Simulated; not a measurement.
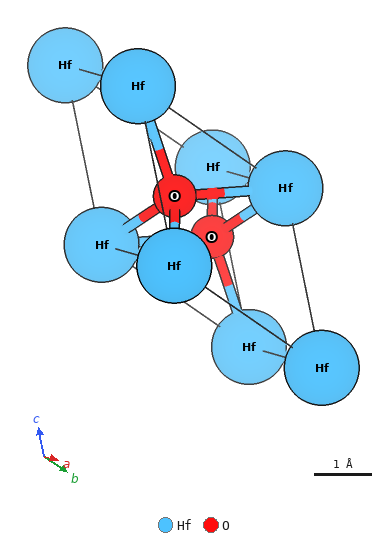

**Figure 1.** The structure as given in the input (ball-and-stick view of the reduced cell, seen slightly off an axis). Near neighbours in the crystal (not all of them lie inside the picture): Hf has 8 O at 2.11 Å; O has 4 Hf at 2.11 Å.

Single-point calculation, with input and output: HfO$_{2}$

HfO$_{2}$ (3 atoms in the cell), computed with DFT PBEsol, scalar-relativistic, plane waves, PAW, no spin polarisation.

The structure derives from an entry of the Crystallography Open Database.

Input:
```yaml
crystal:
  lattice:
    - [0.0, 2.418760514, 2.4777782705]
    - [2.418760514, 0.0, 2.4777782705]
    - [2.418760514, 2.418760514, 0.0]
  atoms:
    - { symbol: Hf, position: [0.0, 0.0, 0.0] }
    - { symbol: O, position: [0.25, 0.25, 0.25] }
    - { symbol: O, position: [0.75, 0.75, 0.75] }
basis:
  ecutwfc: 520.0
kpoints:
  mp_grid: { grid: [8, 8, 8] }
hamiltonian:
  xc: pbesol
scf:
  occupations: { method: gaussian, width: 0.05 }
output:
  forces: true
  stress: true
  eigenvalues: true
  write_density: true
  write_potential: true
  elf: true
  volumetric_format: npy
```

Hardware: 1 thread of AMD EPYC (Zen 5), 32 GiB of memory available, shared host.

Command:
```bash
dft run input.yaml --threads 1 --pin off --max-ram 2048MiB --backend cpu --events-out ev --progress --plain --runs-dir out
```

The program's output:
```
Engine: dft, x86_64-unknown-linux-gnu
Pseudopotentials: kind: paw
Pseudopotential: Hf, paw, valence charge 26, recommended cutoff 420 eV (normal), Hf.paw
Pseudopotential: O, paw, valence charge 6, recommended cutoff 420 eV (normal), O.paw
Functional definition: PBEsol
  exchange = pbesol_x
  correlation = pbesol_c
Crystal: 3 atoms, lattice volume = 28.992 Å³
Basis set: ecut = 520 eV, 773 PW (Γ), exchange–correlation on 54×54×54 points (8 copies of the dense FFT grid, shifted against one another)
Bands: 23, of which v1, the nominal top of the filled ones, is band 19 counted from 1 (18 counted from 0)
Symmetry: 16 space group operations
Space group: I4/mmm (ITA 139), of the structure as read, at distance tolerance 3.1e-5 Å
k-points: 59 of 512
Non-local potential: Hf, projectors of the file, l = 0: 3, l = 1: 2, l = 2: 2, l = 3: 3
Non-local potential: O, projectors of the file, l = 0: 2, l = 1: 2, l = 2: 1
PAW form: soft (Blöchl's): semilocal exchange-correlation on the pseudo side does not see the compensation charge
PAW frozen core: Hf, regenerated for the run's functional, and the local potential with it (the file was generated under x = pbe(κ = 0.804, μ = 0.2195149727645171), c = pbe(β = 0.06672455060314922))
PAW frozen core: O, regenerated for the run's functional, and the local potential with it (the file was generated under x = pbe(κ = 0.804, μ = 0.2195149727645171), c = pbe(β = 0.06672455060314922))
PAW one-centre angular grid: Hf, 590 points (default); XC on 64 Gauss nodes
PAW one-centre angular grid: O, 110 points (default); XC on 64 Gauss nodes
Initial density: superposition of atomic densities (neutral atoms: chi_scale 0, normalization atom), corrected by the library's trained network
Initial wavefunctions: pseudopotential atomic-orbital guess
Functional: x = pbesol(κ = 0.804, μ = 0.12345679012345678), c = pbesol(β = 0.046)
SCF iter   1: F=—  HF=-16724.795031 eV  |F-HF|=—  |Δ(HF+E_count)|=         —  Δρ=1.73e-2  dr2=6.33e-2  ethr=1.77e-3  ⟨swp⟩=4.5  Hψ=5044  notcnv=0
preconditioner: auto → none  [insulator: Δε(μ)=3.465 eV  Ē_g=18.709 eV  σ=0.050 eV  W_gap=1.00  n_scr=14 (ndim 8)  ℏωp=41.4 eV  f_vac=0.051  D(μ)=0.00/eV (n_scr^D=0)  ε∞_Penn≈5.9]
SCF iter   2: F=—  HF=-16724.782504 eV  |F-HF|=—  |Δ(HF+E_count)|=   1.25e-2  Δρ=8.57e-3  dr2=1.63e-2  ethr=1.67e-4  ⟨swp⟩=2.1  Hψ=2946  notcnv=0
SCF iter   3: F=—  HF=-16724.777775 eV  |F-HF|=—  |Δ(HF+E_count)|=   4.73e-3  Δρ=1.69e-3  dr2=2.87e-4  ethr=4.30e-5  ⟨swp⟩=2.0  Hψ=2461  notcnv=0
SCF iter   4: F=—  HF=-16724.777869 eV  |F-HF|=—  |Δ(HF+E_count)|=   9.37e-5  Δρ=6.38e-4  dr2=3.44e-5  ethr=7.56e-7  ⟨swp⟩=2.3  Hψ=2439  notcnv=0
SCF iter   5: F=—  HF=-16724.777908 eV  |F-HF|=—  |Δ(HF+E_count)|=   3.97e-5  Δρ=1.12e-4  dr2=1.18e-6  ethr=9.04e-8  ⟨swp⟩=2.3  Hψ=2295  notcnv=0
SCF iter   6: F=-16724.777909 eV  HF=-16724.777909 eV  |F-HF|=2.88e-9  |Δ(HF+E_count)|=   9.61e-7  Δρ=8.73e-6  dr2=7.72e-9  ethr=2.63e-10  ⟨swp⟩=9.1  Hψ=10347  notcnv=0
SCF 1 converged in 6 iterations: F = -16724.777909 eV  dr2 = 7.72e-9
  Residual-converged pass: ⟨swp⟩=1.0  Hψ=1594  notcnv=0  max |occ|·‖R‖ = 7.0e-9 eV (tolerance 1.0e-8 eV)  dr2=7.72e-9  dr2_onsite=6.21e-9  max |Δocc| = 0.0e0
  greatest PAW one-centre occupation: 0.999 electrons in one spin orbital (limit 2), on the Hf atom at site 0 (counted from 0), in its partial waves of l = 3
```

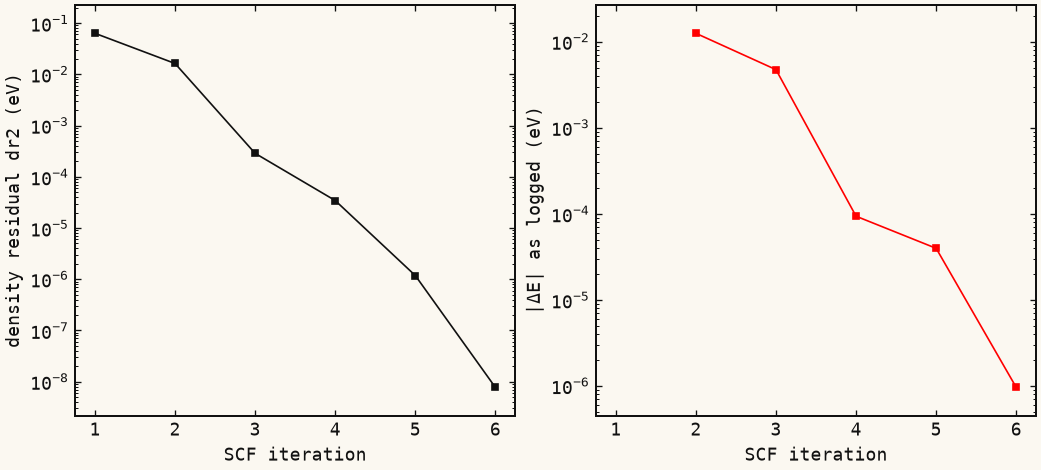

**Figure 2.** Convergence of the self-consistent field: density residual dr2 and size of the energy change against the SCF iteration. The residual falls at every step.

```
SCF converged after 6 iterations
Free energy (F): -16724.777909 eV
Harris-Foulkes:  -16724.777909 eV  (|F-HF|=2.88e-9)
Internal energy: -16724.777909 eV  (E = F + TS)
E sigma→0 (E₀):  -16724.777909 eV
Fermi energy:    20.375340 eV
--- Per-component energies (eV) ---
  E_band       = 149.817588
  E_kinetic    = 782.012829
  E_local      = -5398.785210  (includes V_loc(G=0)·N_el)
  E_nonlocal   = -1138.417102
  E_hartree    = 2507.968208
  E_xc         = -446.558652
  E_vxc        = -457.264431  (∫ρ·V_xc dr)
  E_paw        = -7114.013048  (= ΣΔE_a)
  E_vpaw       = 1346.331788  (= ΣTr[D̂ρ^β])
  E_aug_tail   = 0.001629  (compensation charges beyond the density's cutoff)
  E_ewald      = -5918.308231
  E_core_change = 1.321667  (= ΣΔE_core)
  E_smearing   = -0.000000  (= −TS)
  E_closure    = 0.000000  (closes the sum)
  Σ components = -16724.777909   (vs F -16724.777909, Δ=0.00e0)
--- Forces (eV/Å), atoms counted from 1 ---
  atom   1  Hf     0.00000000     0.00000000     0.00000000
  atom   2  O     -0.00000000    -0.00000000    -0.00000000
  atom   3  O      0.00000000    -0.00000000     0.00000000
  max |Σ_I F_I| component: 5.20e-18 eV/Å
--- Stress (GPa, compression-positive) ---
       37.414984       0.000000      -0.000000
        0.000000      37.414984      -0.000000
       -0.000000      -0.000000      24.605510
  P = ⅓ Tr σ = 33.1452 GPa (331.452 kbar)
--- Band table (eV; the first three rows and the last of 59) ---
  k-point 0: bands = ["-42.0502", "-10.6661", "-10.6661", "-10.6581", "-1.0908", "2.3799", "8.0992", "8.0995", "8.0995", "8.1996", "8.2007", "8.2007", "8.4836", "12.1678", "12.1678", "12.2055", "17.5173", "17.8603", "17.8603", "22.2189", "22.5684", "24.9489", "30.3063"]
  k-point 1: bands = ["-42.0461", "-10.7881", "-10.6777", "-10.6743", "-0.8074", "2.1890", "8.1040", "8.1049", "8.1051", "8.1889", "8.1900", "8.2006", "8.3997", "12.3563", "12.3702", "12.7472", "17.1307", "17.4311", "17.5018", "22.6276", "22.9241", "25.5375", "29.4101"]
  k-point 2: bands = ["-42.0363", "-11.0686", "-10.7074", "-10.7053", "-0.1745", "1.8465", "8.1138", "8.1147", "8.1229", "8.1698", "8.1718", "8.2011", "8.2746", "12.7860", "12.8122", "13.9792", "16.2785", "16.7555", "16.8776", "23.2604", "23.4053", "26.0090", "28.8077"]
  k-point 58: bands = ["-42.0149", "-11.4733", "-10.8672", "-10.8672", "1.0342", "1.7532", "8.1182", "8.1261", "8.1261", "8.1578", "8.1598", "8.1598", "8.2292", "10.9855", "14.6740", "14.6740", "16.6655", "16.6655", "18.2520", "22.3326", "24.4399", "25.7942", "27.4447"]
```

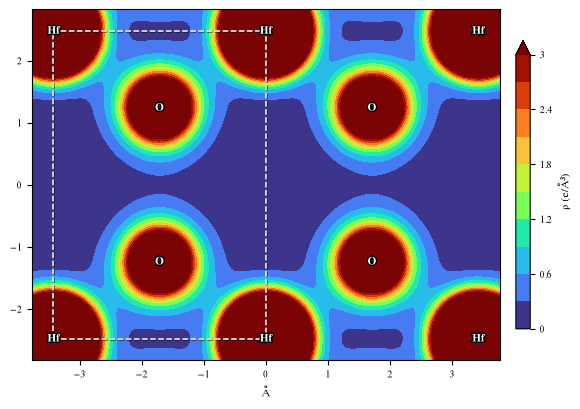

**Figure 3.** Valence charge density (pseudo) on the (100) plane of the conventional cell. Atoms in the plane: Hf and O. Hf–O (2.11 Å): the density is about 0.72 e/Å³ at the midpoint. Away from the nuclei the density in this plane falls to 0.03 e/Å³ at its lowest. The fields are those of the smooth PAW valence density.

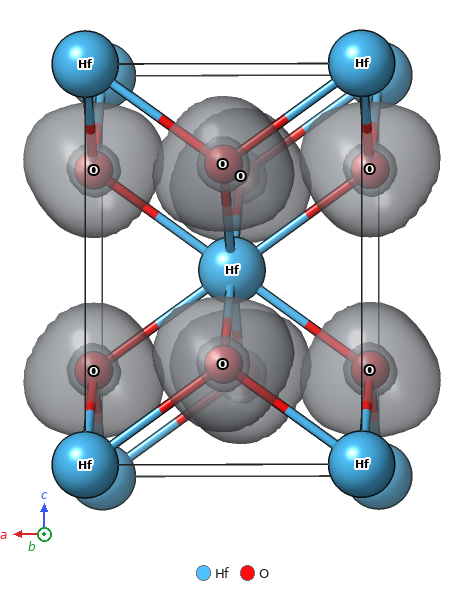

**Figure 4.** Isosurface of the ELF at 0.65 (grey), seen at an oblique angle. Only the valence region is drawn (cores and ρ < 0.01 e/Å³ removed). Sticks mark near contacts. The outline is the cell set on symmetry axes. Along the contacts the grid gives the following. Hf–O (2.11 Å): the ELF peaks at about 0.85 in the valence shell of O, 0.6 Å from its nucleus, and drops to about 0.20 between the two atoms.

Summary:

```tsv
quantity	value
outcome	converged
space group (tolerance 0.01 Å)	I4/mmm (139)
electrons treated	38
free energy	−16724.7779 eV
Fermi energy	20.375 eV
gap on the k-point mesh	3.69 eV
pressure	33.15 GPa
largest force (length of the vector)	under 0.001 eV/Å
wall time	1.4 s
peak memory	0.41 GiB
```

Spin–orbit coupling is left out, which matters for Hf. The cell is under a pressure of 33 GPa at this level, so it is not at its equilibrium volume.
